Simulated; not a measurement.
## Molecular dynamics of Ge₂H₂ClOF (part 1 of 2)

System: Ge₂H₂ClOF, SMILES [F][GeH]1[O][GeH]1[Cl].
Method: RKS PBE/def2-SVP.

The geometry comes from this level: PBE0-D4/def2-TZVP. Figures and captions count atoms from 1; the log counts them from 0 in places.

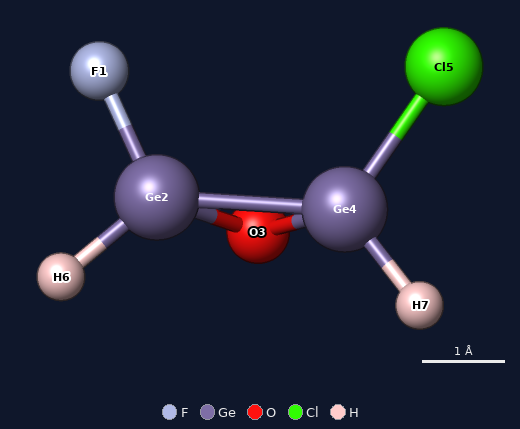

The starting structure (ball-and-stick view, seen on its broad side; atoms are numbered from 1 in the order of the input). Sticks mark near contacts. Bond lengths as drawn: Cl–Ge 2.13 Å, F–Ge 1.73 Å, Ge–Ge 2.31 Å, Ge–H 1.53 Å and Ge–O 1.81 to 1.82 Å.

The input
```yaml
crystal:
  periodic: [false, false, false]
  atoms:
    - {symbol: F, position_ang: [-2.314046, -0.078529, 0.729388]}
    - {symbol: Ge, position_ang: [-0.613965, 0.047569, 1.021473]}
    - {symbol: O, position_ang: [0.299662, -1.220401, 0.102807]}
    - {symbol: Ge, position_ang: [0.803621, 0.286886, -0.792267]}
    - {symbol: Cl, position_ang: [0.015273, 0.365581, -2.774704]}
    - {symbol: H, position_ang: [-0.447538, 0.031975, 2.543911]}
    - {symbol: H, position_ang: [2.318292, 0.498920, -0.876309]}
basis:
  gaussian: {orbitals: def2-SVP}
hamiltonian: {xc: {name: PBE}}
md: {timestep: 0.5 fs, n_steps: 50, ensemble: nvt_langevin, temperature: 700, initial_velocities: maxwell_boltzmann, friction: 0.01, seed: 93}
```

Machine: 4 threads of Intel Xeon, 15 GiB of memory available, shared host.

Launch command:
```bash
dft run in.yaml --threads 4 --pin off --events-out ev --progress --plain --max-ram 10444MiB
```

What the program printed
```
Functional definition: PBE
  name "PBE"
  cite "Perdew, Burke & Ernzerhof, Phys. Rev. Lett. 77, 3865 (1996) doi:10.1103/PhysRevLett.77.3865"
  parent pbe
  parameter kappa = 0.804
  parameter beta = 0.06672455060314922
  exchange = pbe_x(kappa = kappa, mu = beta*pi^2/3)
  correlation = pbe_c(beta = beta)
1304 factors; their error is unknown
mean field evaluation 1: about -130299.4397 eV, gradient 7.4e1 eV
mean field evaluation 2: about -130147.2223 eV, gradient 2.2e2 eV
mean field evaluation 4: about -130307.5801 eV, gradient 2.6e1 eV
mean field evaluation 8: about -130308.7575 eV, gradient 5.5e-1 eV
mean field evaluation 16: about -130308.6675 eV, gradient 1.8e-3 eV
mean field -130308.66748842 eV, -4788.7552038123 hartree, gradient 5.5e-5 eV, S^2 0.000000; 0 other end points of the search recorded, 0 dependent functions left out
the calculation of the forces begins
reference -130308.66752261 eV, -4788.7552050688 hartree; 50, 50 occupied and 70, 70 virtual orbitals, 1304 factors
md step     0: t =     0.00 fs  T =   600.0 K  F+E_penalty+E_count = -130308.66748842 eV  E_kin = 0.542892 eV  (29 SCF iters)
these checks for a lower state are left out or cut short: starts, cluster_reference, orbital_swaps, neighbouring_geometries, increment
1304 factors; their error is unknown
mean field -130308.67432588 eV, -4788.7554550843 hartree, gradient 4.5e-5 eV, S^2 0.000000; 0 other end points of the search recorded, 0 dependent functions left out
the calculation of the forces begins
reference -130308.67436011 eV, -4788.7554563423 hartree; 50, 50 occupied and 70, 70 virtual orbitals, 1304 factors
md step     1: t =     0.50 fs  T =   613.8 K  F+E_penalty+E_count = -130308.67432588 eV  E_kin = 0.555407 eV  (28 SCF iters)
[... from here on the SCF iterations and repeated set-up lines of each step are left out, up to the last step ...]
md step     2: t =     1.00 fs  T =   666.4 K  F+E_penalty+E_count = -130308.66873821 eV  E_kin = 0.602990 eV  (27 SCF iters)
md step     3: t =     1.50 fs  T =   601.5 K  F+E_penalty+E_count = -130308.65215898 eV  E_kin = 0.544227 eV  (28 SCF iters)
md step     4: t =     2.00 fs  T =   589.3 K  F+E_penalty+E_count = -130308.62635452 eV  E_kin = 0.533223 eV  (28 SCF iters)
md step     5: t =     2.50 fs  T =   556.1 K  F+E_penalty+E_count = -130308.59375966 eV  E_kin = 0.503150 eV  (28 SCF iters)
md step     6: t =     3.00 fs  T =   535.9 K  F+E_penalty+E_count = -130308.55905982 eV  E_kin = 0.484852 eV  (28 SCF iters)
md step     7: t =     3.50 fs  T =   537.8 K  F+E_penalty+E_count = -130308.52501562 eV  E_kin = 0.486610 eV  (28 SCF iters)
md step     8: t =     4.00 fs  T =   490.1 K  F+E_penalty+E_count = -130308.49382605 eV  E_kin = 0.443445 eV  (28 SCF iters)
md step     9: t =     4.50 fs  T =   501.5 K  F+E_penalty+E_count = -130308.46930526 eV  E_kin = 0.453754 eV  (28 SCF iters)
md step    10: t =     5.00 fs  T =   469.1 K  F+E_penalty+E_count = -130308.45274500 eV  E_kin = 0.424411 eV  (27 SCF iters)
md step    11: t =     5.50 fs  T =   470.9 K  F+E_penalty+E_count = -130308.44430354 eV  E_kin = 0.426112 eV  (29 SCF iters)
md step    12: t =     6.00 fs  T =   467.3 K  F+E_penalty+E_count = -130308.44120184 eV  E_kin = 0.422838 eV  (29 SCF iters)
md step    13: t =     6.50 fs  T =   461.8 K  F+E_penalty+E_count = -130308.44053908 eV  E_kin = 0.417814 eV  (28 SCF iters)
md step    14: t =     7.00 fs  T =   530.9 K  F+E_penalty+E_count = -130308.44234977 eV  E_kin = 0.480334 eV  (29 SCF iters)
md step    15: t =     7.50 fs  T =   522.8 K  F+E_penalty+E_count = -130308.44655168 eV  E_kin = 0.473080 eV  (27 SCF iters)
md step    16: t =     8.00 fs  T =   541.8 K  F+E_penalty+E_count = -130308.45110305 eV  E_kin = 0.490240 eV  (29 SCF iters)
md step    17: t =     8.50 fs  T =   507.0 K  F+E_penalty+E_count = -130308.45149125 eV  E_kin = 0.458738 eV  (29 SCF iters)
md step    18: t =     9.00 fs  T =   506.1 K  F+E_penalty+E_count = -130308.44682151 eV  E_kin = 0.457891 eV  (28 SCF iters)
md step    19: t =     9.50 fs  T =   462.3 K  F+E_penalty+E_count = -130308.43719706 eV  E_kin = 0.418262 eV  (29 SCF iters)
md step    20: t =    10.00 fs  T =   419.2 K  F+E_penalty+E_count = -130308.42152313 eV  E_kin = 0.379302 eV  (30 SCF iters)
md step    21: t =    10.50 fs  T =   376.9 K  F+E_penalty+E_count = -130308.40044855 eV  E_kin = 0.340982 eV  (29 SCF iters)
md step    22: t =    11.00 fs  T =   356.5 K  F+E_penalty+E_count = -130308.37462750 eV  E_kin = 0.322525 eV  (29 SCF iters)
md step    23: t =    11.50 fs  T =   328.3 K  F+E_penalty+E_count = -130308.34710333 eV  E_kin = 0.297046 eV  (29 SCF iters)
md step    24: t =    12.00 fs  T =   296.6 K  F+E_penalty+E_count = -130308.32224391 eV  E_kin = 0.268389 eV  (29 SCF iters)
md step    25: t =    12.50 fs  T =   288.7 K  F+E_penalty+E_count = -130308.30323953 eV  E_kin = 0.261218 eV  (28 SCF iters)
md step    26: t =    13.00 fs  T =   280.6 K  F+E_penalty+E_count = -130308.29359268 eV  E_kin = 0.253920 eV  (29 SCF iters)
md step    27: t =    13.50 fs  T =   293.7 K  F+E_penalty+E_count = -130308.29607388 eV  E_kin = 0.265737 eV  (29 SCF iters)
md step    28: t =    14.00 fs  T =   301.0 K  F+E_penalty+E_count = -130308.31036298 eV  E_kin = 0.272340 eV  (29 SCF iters)
md step    29: t =    14.50 fs  T =   307.0 K  F+E_penalty+E_count = -130308.33199266 eV  E_kin = 0.277774 eV  (29 SCF iters)
md step    30: t =    15.00 fs  T =   327.6 K  F+E_penalty+E_count = -130308.35711715 eV  E_kin = 0.296431 eV  (29 SCF iters)
md step    31: t =    15.50 fs  T =   323.5 K  F+E_penalty+E_count = -130308.37992510 eV  E_kin = 0.292687 eV  (29 SCF iters)
md step    32: t =    16.00 fs  T =   330.1 K  F+E_penalty+E_count = -130308.39901029 eV  E_kin = 0.298636 eV  (29 SCF iters)
md step    33: t =    16.50 fs  T =   354.9 K  F+E_penalty+E_count = -130308.41542689 eV  E_kin = 0.321164 eV  (29 SCF iters)
md step    34: t =    17.00 fs  T =   320.1 K  F+E_penalty+E_count = -130308.42808798 eV  E_kin = 0.289647 eV  (29 SCF iters)
md step    35: t =    17.50 fs  T =   358.2 K  F+E_penalty+E_count = -130308.43880037 eV  E_kin = 0.324131 eV  (29 SCF iters)
md step    36: t =    18.00 fs  T =   371.2 K  F+E_penalty+E_count = -130308.44819706 eV  E_kin = 0.335903 eV  (29 SCF iters)
md step    37: t =    18.50 fs  T =   373.8 K  F+E_penalty+E_count = -130308.45535385 eV  E_kin = 0.338264 eV  (28 SCF iters)
md step    38: t =    19.00 fs  T =   427.0 K  F+E_penalty+E_count = -130308.46168677 eV  E_kin = 0.386381 eV  (29 SCF iters)
md step    39: t =    19.50 fs  T =   425.3 K  F+E_penalty+E_count = -130308.46730230 eV  E_kin = 0.384841 eV  (29 SCF iters)
md step    40: t =    20.00 fs  T =   451.2 K  F+E_penalty+E_count = -130308.47458939 eV  E_kin = 0.408229 eV  (29 SCF iters)
md step    41: t =    20.50 fs  T =   475.0 K  F+E_penalty+E_count = -130308.48459118 eV  E_kin = 0.429783 eV  (30 SCF iters)
md step    42: t =    21.00 fs  T =   515.5 K  F+E_penalty+E_count = -130308.49797354 eV  E_kin = 0.466462 eV  (29 SCF iters)
md step    43: t =    21.50 fs  T =   534.2 K  F+E_penalty+E_count = -130308.51576109 eV  E_kin = 0.483344 eV  (28 SCF iters)
md step    44: t =    22.00 fs  T =   539.5 K  F+E_penalty+E_count = -130308.53430617 eV  E_kin = 0.488171 eV  (27 SCF iters)
md step    45: t =    22.50 fs  T =   550.2 K  F+E_penalty+E_count = -130308.55338024 eV  E_kin = 0.497844 eV  (28 SCF iters)
md step    46: t =    23.00 fs  T =   556.7 K  F+E_penalty+E_count = -130308.57328470 eV  E_kin = 0.503711 eV  (28 SCF iters)
md step    47: t =    23.50 fs  T =   598.0 K  F+E_penalty+E_count = -130308.59115511 eV  E_kin = 0.541096 eV  (28 SCF iters)
md step    48: t =    24.00 fs  T =   583.9 K  F+E_penalty+E_count = -130308.60669217 eV  E_kin = 0.528336 eV  (28 SCF iters)
md step    49: t =    24.50 fs  T =   590.8 K  F+E_penalty+E_count = -130308.62053811 eV  E_kin = 0.534602 eV  (28 SCF iters)
these checks for a lower state are left out or cut short: starts, cluster_reference, orbital_swaps, neighbouring_geometries, increment
1304 factors; their error is unknown
mean field -130308.63091458 eV, -4788.7538597486 hartree, gradient 5.5e-5 eV, S^2 0.000000; 0 other end points of the search recorded, 0 dependent functions left out
the calculation of the forces begins
reference -130308.63094867 eV, -4788.7538610011 hartree; 50, 50 occupied and 70, 70 virtual orbitals, 1304 factors
1304 factors; their error is unknown
mean field evaluation 320: about -130308.7238 eV, gradient 7.9e-1 eV
mean field -130308.63091458 eV, -4788.7538597486 hartree, gradient 5.5e-5 eV, S^2 0.000000; 1 other end points of the search recorded, 0 dependent functions left out
the calculation of the forces begins
reference -130308.63094867 eV, -4788.7538610011 hartree; 50, 50 occupied and 70, 70 virtual orbitals, 1304 factors
md step    50: t =    25.00 fs  T =   541.6 K  F+E_penalty+E_count = -130308.63091458 eV  E_kin = 0.490018 eV  (31 SCF iters)
```

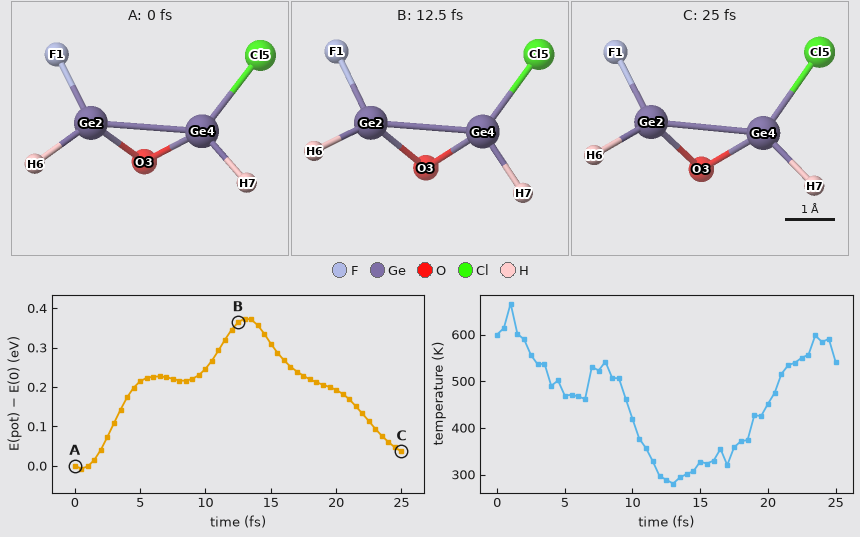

Frames of the molecular dynamics (ball-and-stick, seen at a tilt) above the curves, on which the letters mark them. The trajectory kept here has 51 frames over 25 fs. The temperature starts at 600 K, ranges from 281 to 666 K and averages 424 K over the second half. The potential energy ends 0.037 eV above its first value. After an unweighted best fit of the last frame on the first, the root-mean-square displacement is 0.14 Å.

```
Total energy: -130308.63094867 eV, -4788.7538610011 hartree
Atom 0 at    -2.389209    -0.036242     0.737835 Å, force     0.815106    -0.030447     0.092516 eV/Å
Atom 1 at    -0.627778     0.109804     1.024807 Å, force    -0.648900     0.180320     0.076417 eV/Å
Atom 2 at     0.369483    -1.241821     0.250509 Å, force    -0.186602     0.210139    -0.170939 eV/Å
Atom 3 at     0.822732     0.259677    -0.806344 Å, force     0.854650     0.084428     0.203381 eV/Å
Atom 4 at    -0.058900     0.444442    -2.771210 Å, force    -0.093571    -0.165303    -0.220937 eV/Å
Atom 5 at    -0.516983     0.379789     2.559358 Å, force     0.043393    -0.197957    -0.161791 eV/Å
Atom 6 at     2.411125     0.388695    -1.017995 Å, force    -0.784075    -0.081179     0.181353 eV/Å
Dipole moment:     0.434117     0.371228     0.300356 e Å
```

Trajectory as extended XYZ (Å, eV, eV/Å), 28 of the 51 frames kept, from step=0 to step=50
```
7
Properties=species:S:1:pos:R:3:forces:R:3 step=0 time_fs=0.0 energy=-130308.66749 temperature=600.0
F    -2.3140   -0.0785    0.7294   -0.7862  -0.0694  -0.1056
Ge   -0.6140    0.0476    1.0215    0.1339   0.6069   0.4336
O     0.2997   -1.2204    0.1028    0.2094  -1.1379   0.0134
Ge    0.8036    0.2869   -0.7923    0.3108   0.6088  -0.0630
Cl    0.0153    0.3656   -2.7747   -0.2104   0.0237  -0.5676
H    -0.4475    0.0320    2.5439    0.0385  -0.0418   0.3036
H     2.3183    0.4989   -0.8763    0.3041   0.0097  -0.0144
7
Properties=species:S:1:pos:R:3:forces:R:3 step=2 time_fs=1.0 energy=-130308.66874 temperature=666.4
F    -2.3185   -0.0795    0.7255   -0.6321  -0.0645  -0.0901
Ge   -0.6144    0.0490    1.0210    0.1613   0.4329   1.0982
O     0.3108   -1.2239    0.1006   -0.0016  -0.9841   0.1815
Ge    0.8035    0.2862   -0.7933    0.6068   0.5577  -0.0359
Cl    0.0130    0.3671   -2.7703   -0.2371   0.0407  -0.6392
H    -0.4597    0.0465    2.5974   -0.0204  -0.0478  -0.4898
H     2.3358    0.4430   -0.8729    0.1231   0.0651  -0.0247
7
Properties=species:S:1:pos:R:3:forces:R:3 step=4 time_fs=2.0 energy=-130308.62636 temperature=589.3
F    -2.3228   -0.0800    0.7222   -0.4950  -0.0598  -0.0767
Ge   -0.6149    0.0504    1.0208    0.1766   0.2672   1.5516
O     0.3215   -1.2286    0.0983   -0.2129  -0.8100   0.3389
Ge    0.8031    0.2854   -0.7946    0.9703   0.4810   0.0017
Cl    0.0101    0.3685   -2.7666   -0.2551   0.0570  -0.7015
H    -0.4719    0.0631    2.6465   -0.0476  -0.0652  -1.0700
H     2.3573    0.3858   -0.8642   -0.1363   0.1297  -0.0441
7
Properties=species:S:1:pos:R:3:forces:R:3 step=6 time_fs=3.0 energy=-130308.55906 temperature=535.9
F    -2.3268   -0.0798    0.7187   -0.3716  -0.0551  -0.0659
Ge   -0.6155    0.0522    1.0211    0.1618   0.1302   1.8158
O     0.3316   -1.2327    0.0975   -0.4116  -0.6662   0.4808
Ge    0.8020    0.2842   -0.7959    1.3334   0.3995   0.0426
Cl    0.0073    0.3700   -2.7636   -0.2703   0.0701  -0.7575
H    -0.4869    0.0808    2.6861   -0.0462  -0.0887  -1.4443
H     2.3780    0.3283   -0.8531   -0.3956   0.2101  -0.0715
7
Properties=species:S:1:pos:R:3:forces:R:3 step=7 time_fs=3.5 energy=-130308.52502 temperature=537.8
F    -2.3289   -0.0797    0.7168   -0.3023  -0.0510  -0.0586
Ge   -0.6157    0.0534    1.0216    0.1399   0.0624   1.8711
O     0.3365   -1.2350    0.0972   -0.5091  -0.5920   0.5503
Ge    0.8012    0.2833   -0.7966    1.5030   0.3506   0.0666
Cl    0.0061    0.3710   -2.7622   -0.2812   0.0764  -0.7879
H    -0.4948    0.0909    2.7000   -0.0380  -0.1025  -1.5577
H     2.3871    0.2990   -0.8492   -0.5123   0.2563  -0.0838
7
Properties=species:S:1:pos:R:3:forces:R:3 step=9 time_fs=4.5 energy=-130308.46931 temperature=501.5
F    -2.3336   -0.0795    0.7126   -0.1612  -0.0406  -0.0456
Ge   -0.6163    0.0566    1.0221    0.0774  -0.0756   1.8616
O     0.3467   -1.2395    0.0975   -0.6937  -0.4371   0.6784
Ge    0.7997    0.2818   -0.7979    1.8103   0.2397   0.1074
Cl    0.0043    0.3735   -2.7600   -0.3049   0.0873  -0.8426
H    -0.5126    0.1110    2.7132   -0.0078  -0.1272  -1.6574
H     2.4032    0.2440   -0.8456   -0.7201   0.3535  -0.1018
```

The run behind this (7 atoms in its input) took 33 s (wall time) on 4 threads of Intel Xeon 6975P-C. The machine was shared, so the time is rough. The program was a development build.
